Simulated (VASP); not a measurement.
## Te2Mo with r2SCAN: from relaxation to properties

Aim: relax Te2Mo with r2SCAN, compute its properties on that cell and hold them against experiment. The steps: full relaxation (r2SCAN), second relaxation, single point with fields (r2SCAN), bands along the symmetry lines (r2SCAN), total and projected DOS (r2SCAN), zone-centre phonons (r2SCAN), independent-particle dielectric function (r2SCAN), optical spectrum (r2SCAN) and band structure (r2SCAN + SOC). The start is a cell from a database of measured crystal structures.

Program: VASP 6.6.1. Level of theory: r2SCAN; plane waves and PAW (Te, Mo_sv), in the first sound run; inputs show where later runs differ. Results are calculated unless marked as measured.

Experimental background.

For MoTe2, 2H (bulk crystal, literature), “MBE growth of 2H-MoTe2 and 1T'-MoTe2 on 3D substrates” (2017, arxiv:1705.00651) quotes earlier work: lattice constant a 3.52085 Å [literature value quoted for comparison]; lattice constant c 13.9664 Å [literature value quoted for comparison].

“Surface transport and band gap structure of exfoliated 2H-MoTe2 crystals” (2014, arxiv:1407.1219) reports for MoTe2, 2H (alpha), by scanning tunneling spectroscopy (um-thick flakes cleaved in ultrahigh vacuum, 77 K): band gap (smallest (indirect) quasiparticle gap from STS band onsets) 0.96 ± 0.02 eV [Surface tunneling gap from averaged dI/dV curve, with band onsets linearly extrapolated …].

“Polarization analysis of first- and second-order Raman scattering from MoTe2 single crystal” (2016, arxiv:1612.06218) reports for MoTe2, 2H, by micro-Raman, 632.8 nm, backscattering (commercial single crystal, basal plane, 300 K): Raman mode (E2g^2 (low-frequency interlayer shear mode) at Gamma) 26.9 cm⁻¹ [linewidth close to the spectrometer resolution; Gaussian fit]; Raman mode (E1g at Gamma) 119.6 cm⁻¹ [seen only in the edge-plane configuration, unlike the basal-plane values of the other …]; Raman mode (A1g at Gamma) 173.3 cm⁻¹; Raman mode (E2g^1 at Gamma) 234 cm⁻¹.

## Step 1: The structure

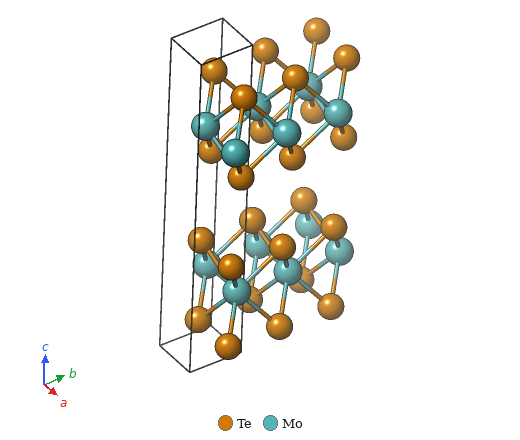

The starting structure, seen slightly off an axis (tellurium orange, molybdenum teal). 2×3×1 cells are drawn.

As a file:

```xyz
6
Lattice="3.5182 0.0000 0.0000 -1.7591 3.0469 0.0000 0.0000 0.0000 13.9736" Properties=species:S:1:pos:R:3 pbc="T T T"
Te    0.0000    2.0312    8.6776
Te    1.7591    1.0156    1.6908
Te    0.0000    2.0312   12.2828
Te    1.7591    1.0156    5.2960
Mo    0.0000    2.0312    3.4934
Mo    1.7591    1.0156   10.4802
```

## Step 2: Full relaxation (r2SCAN)

Properties are meant for the cell that this level of theory prefers, so cell and atoms are relaxed first (ISIF = 3) until forces and stress are small; EDIFFG sets the threshold. r2SCAN adds the kinetic-energy density, costs more than a GGA and is run with LASPH.

Contents of INCAR:

```
SYSTEM = Te2Mo
PREC = Accurate
ENCUT = 400
EDIFF = 1E-06
NELM = 100
ISMEAR = 0
SIGMA = 0.05
LREAL = .FALSE.
ALGO = Normal
METAGGA = R2SCAN
LASPH = .TRUE.
NBANDS = 32
LORBIT = 11
LWAVE = .FALSE.
LCHARG = .FALSE.
KPAR = 4
IBRION = 2
NSW = 60
ISIF = 3
EDIFFG = -0.01
```

Contents of POSCAR:

```
Te2Mo
1.0
    3.5182000000      0.0000000000      0.0000000000
   -1.7591000000      3.0468505756      0.0000000000
    0.0000000000      0.0000000000     13.9736000000
Te Mo
4 2
Direct
    0.3333333333      0.6666666667      0.6210000000
    0.6666666667      0.3333333333      0.1210000000
    0.3333333333      0.6666666667      0.8790000000
    0.6666666667      0.3333333333      0.3790000000
    0.3333333333      0.6666666667      0.2500000000
    0.6666666667      0.3333333333      0.7500000000
```

Contents of KPOINTS:

```
Automatic mesh
0
Gamma
9 9 2
0 0 0
```

PAW data sets: Te and Mo_sv (PBE family, release 64).

On the command line:

```sh
$ mpirun -np 4 vasp_std
```

What it wrote:

```text
[banner, memory and clock lines left out]
running    4 mpi-ranks, on    1 nodes
 distrk:  each k-point on    1 cores,    4 groups
 distr:  one band on    1 cores,    1 groups

 POSCAR found type information on POSCAR TeMo
 POSCAR found :  2 types and       6 ions
|                                                                             |
|               ----> ADVICE to this user running VASP <----                  |
|                                                                             |
|     You enforced a specific xc type in the INCAR file but a different       |
|     [... a line on the potential file left out ...]
|     I HOPE YOU KNOW WHAT YOU ARE DOING!                                     |
|                                                                             |

 LDA part: xc-table for (None), standard interpolation
 POSCAR, INCAR and KPOINTS ok, starting setup
 FFT: planning ... GRIDC
 FFT: planning ... GRID_SOFT
 FFT: planning ... GRID
 WAVECAR not read
 entering main loop
       N       E                     dE             d eps       ncg     rms          rms(c)
DAV:   1     0.208982828812E+03    0.20898E+03   -0.25102E+04  1880   0.123E+03
DAV:   2    -0.152440964878E+03   -0.36142E+03   -0.35236E+03  1936   0.314E+02
DAV:   3    -0.170998787382E+03   -0.18558E+02   -0.18288E+02  1912   0.605E+01
DAV:   4    -0.171407173776E+03   -0.40839E+00   -0.40718E+00  1840   0.919E+00
DAV:   5    -0.171419670664E+03   -0.12497E-01   -0.12491E-01  2048   0.156E+00    0.243E+01
DAV:   6    -0.155666740172E+03    0.15753E+02   -0.99070E+00  1696   0.224E+01    0.861E+00
DAV:   7    -0.155632568462E+03    0.34172E-01   -0.19831E+00  1736   0.647E+00    0.469E+00
DAV:   8    -0.155598702312E+03    0.33866E-01   -0.99154E-01  1752   0.484E+00    0.377E+00
DAV:   9    -0.155583403434E+03    0.15299E-01   -0.17871E-01  1920   0.201E+00    0.103E+00
DAV:  10    -0.155580656671E+03    0.27468E-02   -0.54751E-02  1904   0.111E+00    0.571E-01
DAV:  11    -0.155580299493E+03    0.35718E-03   -0.52333E-03  2008   0.312E-01    0.466E-01
DAV:  12    -0.155580286430E+03    0.13063E-04   -0.11946E-03  1840   0.170E-01    0.987E-02
DAV:  13    -0.155580283544E+03    0.28860E-05   -0.15669E-04  1960   0.700E-02    0.372E-02
DAV:  14    -0.155580290718E+03   -0.71745E-05   -0.37596E-05  1824   0.327E-02    0.152E-02
DAV:  15    -0.155580292055E+03   -0.13365E-05   -0.60685E-06  1584   0.123E-02    0.383E-03
DAV:  16    -0.155580292047E+03    0.77844E-08   -0.10981E-06  1112   0.558E-03
   1 F= -.15558029E+03 E0= -.15558029E+03  d E =-.155580E+03
 curvature:   0.00 expect dE= 0.000E+00 dE for cont linesearch  0.000E+00
 trial: gam= 0.00000 g(F)=  0.531E-03 g(S)=  0.100E+00 ort = 0.000E+00 (trialstep = 0.100E+01)
 search vector abs. value=  0.101E+00
 bond charge predicted
       N       E                     dE             d eps       ncg     rms          rms(c)
DAV:   1    -0.156934986876E+03   -0.13547E+01   -0.30015E+01  1640   0.406E+01    0.881E+00
DAV:   2    -0.156403673604E+03    0.53131E+00   -0.17080E+01  1712   0.216E+01    0.611E+00
DAV:   3    -0.155531655828E+03    0.87202E+00   -0.34339E+00  1712   0.796E+00    0.221E+00
DAV:   4    -0.155588018485E+03   -0.56363E-01   -0.22250E-01  1696   0.198E+00    0.987E-01
DAV:   5    -0.155575257667E+03    0.12761E-01   -0.56682E-02  1640   0.158E+00    0.347E-01
DAV:   6    -0.155575381578E+03   -0.12391E-03   -0.38798E-03  2112   0.305E-01    0.229E-01
DAV:   7    -0.155575151941E+03    0.22964E-03   -0.20489E-03  1888   0.173E-01    0.932E-02
DAV:   8    -0.155575128891E+03    0.23050E-04   -0.11487E-04  1984   0.571E-02    0.655E-02
DAV:   9    -0.155575117672E+03    0.11219E-04   -0.42056E-05  1720   0.342E-02    0.223E-02
DAV:  10    -0.155575119213E+03   -0.15410E-05   -0.11385E-05  1816   0.133E-02    0.466E-03
DAV:  11    -0.155575120036E+03   -0.82253E-06   -0.49968E-07   920   0.366E-03
   2 F= -.15557512E+03 E0= -.15557512E+03  d E =0.517201E-02
[... from here on, the cycles between the ionic steps are left out ...]
   3 F= -.15560345E+03 E0= -.15560345E+03  d E =-.231537E-01
   4 F= -.15561725E+03 E0= -.15561725E+03  d E =-.138007E-01
   5 F= -.15561856E+03 E0= -.15561856E+03  d E =-.151157E-01
   6 F= -.15562593E+03 E0= -.15562593E+03  d E =-.737210E-02
   7 F= -.15563860E+03 E0= -.15563860E+03  d E =-.200394E-01
   8 F= -.15564163E+03 E0= -.15564163E+03  d E =-.230643E-01
   9 F= -.15564333E+03 E0= -.15564333E+03  d E =-.247643E-01
  10 F= -.15564337E+03 E0= -.15564337E+03  d E =-.248112E-01
  11 F= -.15564214E+03 E0= -.15564214E+03  d E =0.123695E-02
  12 F= -.15564346E+03 E0= -.15564346E+03  d E =-.829987E-04
  13 F= -.15564346E+03 E0= -.15564346E+03  d E =-.835475E-04
  14 F= -.15564312E+03 E0= -.15564312E+03  d E =0.254920E-03
  15 F= -.15564345E+03 E0= -.15564345E+03  d E =-.814654E-04
  16 F= -.15564345E+03 E0= -.15564345E+03  d E =-.812527E-04
  17 F= -.15564345E+03 E0= -.15564345E+03  d E =-.818452E-04
 curvature:  -0.04 expect dE=-0.187E-05 dE for cont linesearch -0.371E-07
 ZBRENT: accuracy reached
 trial: gam= 0.10488 g(F)=  0.274E-04 g(S)=  0.246E-04 ort = 0.225E-04 (trialstep = 0.173E+01)
 search vector abs. value=  0.621E-04
 bond charge predicted
       N       E                     dE             d eps       ncg     rms          rms(c)
DAV:   1    -0.155643899991E+03   -0.44476E-03   -0.15876E-02  1600   0.867E-01    0.142E-01
DAV:   2    -0.155643581682E+03    0.31831E-03   -0.17328E-03  1744   0.253E-01    0.600E-02
DAV:   3    -0.155643507970E+03    0.73712E-04   -0.46331E-04  1888   0.878E-02    0.438E-02
DAV:   4    -0.155643492461E+03    0.15509E-04   -0.67024E-05  1856   0.469E-02    0.174E-02
DAV:   5    -0.155643484467E+03    0.79943E-05   -0.19363E-05  1848   0.254E-02    0.158E-02
DAV:   6    -0.155643476798E+03    0.76691E-05   -0.74939E-06  1616   0.138E-02    0.360E-03
DAV:   7    -0.155643477440E+03   -0.64218E-06   -0.73685E-07   832   0.553E-03
  18 F= -.15564348E+03 E0= -.15564348E+03  d E =-.229273E-04
 trial-energy change:   -0.000023  1 .order   -0.000019   -0.000094    0.000055
 step:   1.0920(harm=  1.0920)  dis= 0.00067  next Energy=  -155.643484 (dE=-0.297E-04)
 reached required accuracy - stopping structural energy minimisation
```

Elapsed: 17 min, on 4 MPI ranks of Intel Xeon Platinum 8488C (Sapphire Rapids), shared host; peak memory 1.1 GiB; 68 min of CPU time.

The logs omit lines about the potential files and the build; timing stands in the text.

Parts of OUTCAR (step 2):

```text
ion  position               nearest neighbor table
   1  0.333  0.667  0.621-   6 2.72   6 2.72   6 2.72   3 3.61
   2  0.667  0.333  0.121-   5 2.72   5 2.72   5 2.72   4 3.61
   3  0.333  0.667  0.879-   6 2.72   6 2.72   6 2.72   1 3.61
   4  0.667  0.333  0.379-   5 2.72   5 2.72   5 2.72   2 3.61
   5  0.333  0.667  0.250-   2 2.72   4 2.72   2 2.72   4 2.72   2 2.72   4 2.72
   6  0.667  0.333  0.750-   1 2.72   3 2.72   1 2.72   3 2.72   1 2.72   3 2.72

  LATTYP: Found a hexagonal cell.
 ALAT       =     3.5182000000
 C/A-ratio  =     3.9718037633

 Subroutine GETGRP returns: Found 24 space group operations
 (whereof 12 operations were pure point group operations)

The static configuration has the point symmetry D_3d.
 The point group associated with its full space group is D_6h.

 Found     24 irreducible k-points:

   k-points           NKPTS =     24   k-points in BZ     NKDIM =     24   number of bands    NBANDS=     32

   dimension x,y,z NGX =    24 NGY =   24 NGZ =   96
   dimension x,y,z NGXF=    48 NGYF=   48 NGZF=  192

   ENCUT  =  400.0 eV  29.40 Ry    5.42 a.u.   5.74  5.74 22.79*2*pi/ulx,y,z

   NELECT =      52.0000    total number of electrons

 k-points in reciprocal lattice and weights: Automatic mesh
   0.00000000  0.00000000  0.00000000       0.006
   0.11111111  0.00000000  0.00000000       0.037
   0.22222222 -0.00000000  0.00000000       0.037
   0.33333333  0.00000000  0.00000000       0.037
   0.44444444 -0.00000000  0.00000000       0.037
   0.11111111  0.11111111  0.00000000       0.037
   0.22222222  0.11111111  0.00000000       0.074
   0.33333333  0.11111111  0.00000000       0.074
   0.44444444  0.11111111  0.00000000       0.037
[...]
0.33333333  0.22222222  0.50000000       0.074
   0.33333333  0.33333333  0.50000000       0.012

 average (electrostatic) potential at core
       1 -91.9243       2 -91.9243       3 -91.9243       4 -91.9243       5 -79.5569
       6 -79.5569

 E-fermi :   7.4758

 k-point     1 :       0.0000    0.0000    0.0000
  band No.  band energies     occupation
    ...
     22       6.0603      2.00000
     23       6.0603      2.00000
     24       6.3244      2.00000
     25       6.5114      2.00000
     26       7.1603      2.00000
     27      10.1784      0.00000
     28      10.1784      0.00000
     29      10.2530      0.00000
     30      10.2530      0.00000
     31      10.4524      0.00000
    ...

 k-point     2 :       0.1111    0.0000    0.0000
  band No.  band energies     occupation
    ...
     22       5.8369      2.00000
     23       6.0328      2.00000
     24       6.3470      2.00000
     25       6.8317      2.00000
     26       7.0023      2.00000
     27       9.7027      0.00000
     28       9.7101      0.00000
     29       9.7221      0.00000
     30       9.8327      0.00000
     31      10.0768      0.00000
    ...

 k-point     3 :       0.2222   -0.0000    0.0000
  band No.  band energies     occupation
    ...
     22       5.7296      2.00000
     23       5.7667      2.00000
     24       6.2675      2.00000
     25       6.4485      2.00000
     26       6.4886      2.00000
     27       8.6792      0.00000
     28       9.1352      0.00000
     29       9.2722      0.00000
     30       9.3681      0.00000
     31       9.5586      0.00000
    ...

  Total       -0.0270391     -0.0270391      0.0396892      0.0000000     -0.0000000      0.0000000
  in kB       -0.2709942     -0.2709942      0.3977777      0.0000000     -0.0000000      0.0000000
  external PRESSURE =      -0.0480703 kB  Pullay stress =       0.0000000 kB

  energy-cutoff  :      400.00
  volume of cell :      159.86
      direct lattice vectors                 reciprocal lattice vectors
     3.560976850  0.000000000  0.000000000     0.280821820  0.162132553 -0.000000000
    -1.780488425  3.083896415 -0.000000000     0.000000000  0.324265107 -0.000000000
     0.000000000  0.000000000 14.557063456     0.000000000  0.000000000  0.068695174

 POSITION                                       TOTAL-FORCE (eV/Angst)
 -----------------------------------------------------------------------------------
     -0.00000      2.05593      9.12668        -0.000000      0.000000     -0.002525
      1.78049      1.02797      1.84815         0.000000     -0.000000     -0.002525
     -0.00000      2.05593     12.70892        -0.000000      0.000000      0.002525
      1.78049      1.02797      5.43039        -0.000000     -0.000000      0.002525
     -0.00000      2.05593      3.63927         0.000000     -0.000000      0.000000
      1.78049      1.02797     10.91780        -0.000000      0.000000      0.000000
 -----------------------------------------------------------------------------------
    total drift:                               -0.000000      0.000000     -0.000000

  FREE ENERGIE OF THE ION-ELECTRON SYSTEM (eV)
  ---------------------------------------------------
  free  energy   TOTEN  =      -155.6434774401 eV

  energy  without entropy=     -155.6434774401  energy(sigma->0) =     -155.64347744

 reached required accuracy - stopping structural energy minimisation

 total charge
# of ion       s       p       d       tot
------------------------------------------
    1        1.391   2.015   0.062   3.468
    2        1.391   2.015   0.062   3.468
    3        1.391   2.015   0.062   3.468
    4        1.391   2.015   0.062   3.468
    5        2.247   6.147   3.936  12.330
    6        2.247   6.147   3.936  12.330
--------------------------------------------------
tot         10.057  20.355   8.121  38.534

[... 3 further parts left out ...]
```

CONTCAR:

```
Te2Mo
   1.00000000000000
     3.5609768503039034    0.0000000000000000    0.0000000000000000
    -1.7804884251519517    3.0838964146572647   -0.0000000000000000
     0.0000000000000000    0.0000000000000000   14.5570634562706207
  Te              Mo
     4     2
Direct
     0.3333333332999970    0.6666666667000030    0.6269587509982594
     0.6666666667000030    0.3333333332999970    0.1269587509982594
     0.3333333332999970    0.6666666667000030    0.8730412490017406
     0.6666666667000030    0.3333333332999970    0.3730412490017405
     0.3333333332999970    0.6666666667000030    0.2500000000000000
     0.6666666667000030    0.3333333332999970    0.7500000000000000
```

The gap is read on the k-mesh alone, so it is an upper bound where the band edges lie off the mesh. The bonds form layers, held to each other by dispersion, which r2SCAN holds only at short range, so the spacing between them may come out too wide. The PAW data sets were made with PBE, which is usual practice but a small mismatch for other functionals. The run keeps the 24 symmetry operations of its start, so it cannot find a distortion of lower symmetry.

Step by step:

| step | energy less that of the first step (eV) | largest force (eV/Å) | pressure (GPa) | volume (Å³) |
| --- | --- | --- | --- | --- |
| 1 | 0.0000 | 0.0524 | 2.16 | 149.79 |
| 2 | 0.0052 | 0.6050 | -2.42 | 157.21 |
| 3 | -0.0232 | 0.3224 | -0.12 | 153.24 |
| 4 | -0.0370 | 0.1523 | 0.00 | 154.44 |
| 5 | -0.0383 | 0.0808 | 0.07 | 154.92 |
| 6 | -0.0456 | 0.0689 | 0.06 | 155.61 |
| 7 | -0.0583 | 0.0373 | 0.05 | 157.42 |
| 8 | -0.0613 | 0.0264 | 0.20 | 161.00 |
| 9 | -0.0630 | 0.0134 | 0.14 | 159.81 |
| 10 | -0.0631 | 0.0080 | 0.13 | 159.50 |
| 11 | -0.0618 | 0.0824 | -0.49 | 160.62 |
| 12 | -0.0632 | 0.0105 | 0.00 | 159.73 |
| 13 | -0.0632 | 0.0111 | 0.01 | 159.74 |
| 14 | -0.0628 | 0.0469 | -0.25 | 160.18 |
| 15 | -0.0632 | 0.0131 | -0.01 | 159.76 |
| 16 | -0.0632 | 0.0124 | -0.02 | 159.75 |
| 17 | -0.0632 | 0.0119 | 0.00 | 159.74 |
| 18 | -0.0632 | 0.0025 | 0.00 | 159.86 |

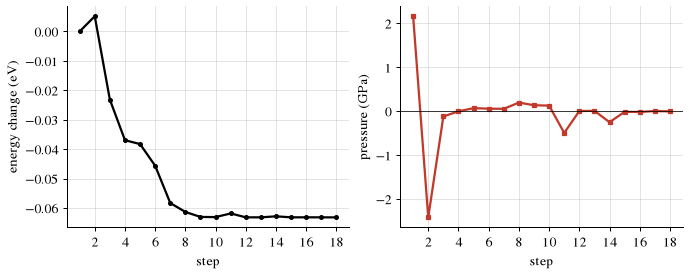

Energy and pressure along the relaxation.

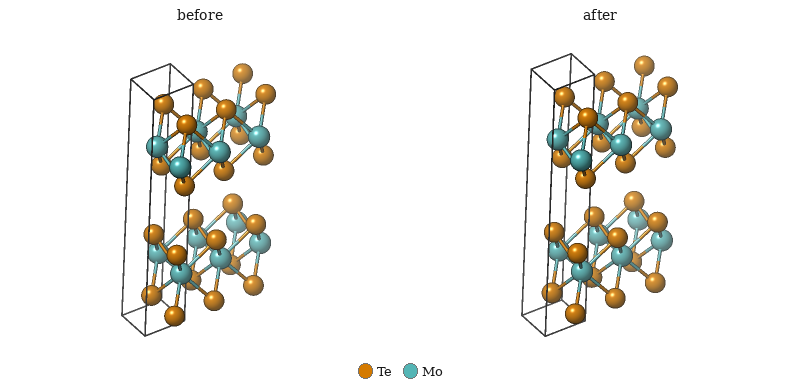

The structure before and after the relaxation, drawn at the same scale.

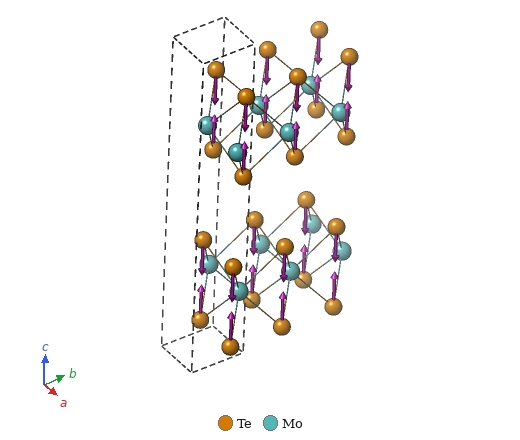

Displacements in the relaxation, exaggerated, measured against the changing cell; the longest in the cell stands for 0.09 Å. 2×3×1 cells are drawn.

| conventional cell, symmetrised | before | after | change |
| --- | --- | --- | --- |
| a (Å) | 3.518 | 3.561 | +1.2 % |
| b (Å) | 3.518 | 3.561 | +1.2 % |
| c (Å) | 13.974 | 14.557 | +4.2 % |
| volume (Å³/atom) | 24.96 | 26.64 | +6.7 % |

The atoms that moved most (Å, as changes of fractional coordinates times the final cell):

| atom | dx | dy | dz | length |
| --- | --- | --- | --- | --- |
| Te1 | 0.000 | 0.000 | 0.087 | 0.087 |
| Te2 | 0.000 | 0.000 | 0.087 | 0.087 |
| Te3 | 0.000 | 0.000 | -0.087 | 0.087 |
| Te4 | 0.000 | 0.000 | -0.087 | 0.087 |

Final coordinates:

```cif
data_structure
_symmetry_space_group_name_H-M 'P 1'
_symmetry_Int_Tables_number 1
_cell_length_a 3.5610
_cell_length_b 3.5610
_cell_length_c 14.5571
_cell_angle_alpha 90.000
_cell_angle_beta 90.000
_cell_angle_gamma 120.000
_cell_volume 159.86
loop_
_atom_site_label
_atom_site_type_symbol
_atom_site_fract_x
_atom_site_fract_y
_atom_site_fract_z
_atom_site_occupancy
Te1 Te 0.33333 0.66667 0.62696 1
Te2 Te 0.66667 0.33333 0.12696 1
Te3 Te 0.33333 0.66667 0.87304 1
Te4 Te 0.66667 0.33333 0.37304 1
Mo5 Mo 0.33333 0.66667 0.25000 1
Mo6 Mo 0.66667 0.33333 0.75000 1
```

This step gave:

```yaml
electrons: 52
bands: 32
irreducible_k_points: 24
symmetry_operations: 24
free_energy_toten: -155.6435 eV
fermi_energy: 7.476 eV
pressure: -0.004807 GPa
metallic: no
valence_top_at_k: 0, 0, 0
conduction_bottom_at_k: 0.3333, 0.3333, 0
least_direct_gap_at_k: 0.3333, 0.3333, 0
scf_cycles_over_all_ionic_steps: 150
gap_on_the_k_mesh: 1.026 eV
least_direct_gap_on_the_k_mesh: 1.063 eV
```

It ends with a largest force of 0.003 eV/Å and a pressure of 0.00 GPa. The volume lies +6.7 % from that of the database's start.

[end of part 1 of 6]

[Lines on the potential files, build, host, timing and source positions are cut from VASP's logs without a mark.]

[Logs are printed without paths, hosts, clocks, repeated set-up lines and the standing remarks that a program may print on its own settings, such as how far it seeks lower states.]

[Hosts, paths, dates, database ids (printed as entryN), source tags and the programs' standing remarks are cut or masked in the printed files.]

[A measured line is paired with the nearest computed mode of its activity, which favours agreement.]

[In band tables of VASP the shares of atoms and orbitals are scaled to a sum of 1 inside the atoms' spheres.]
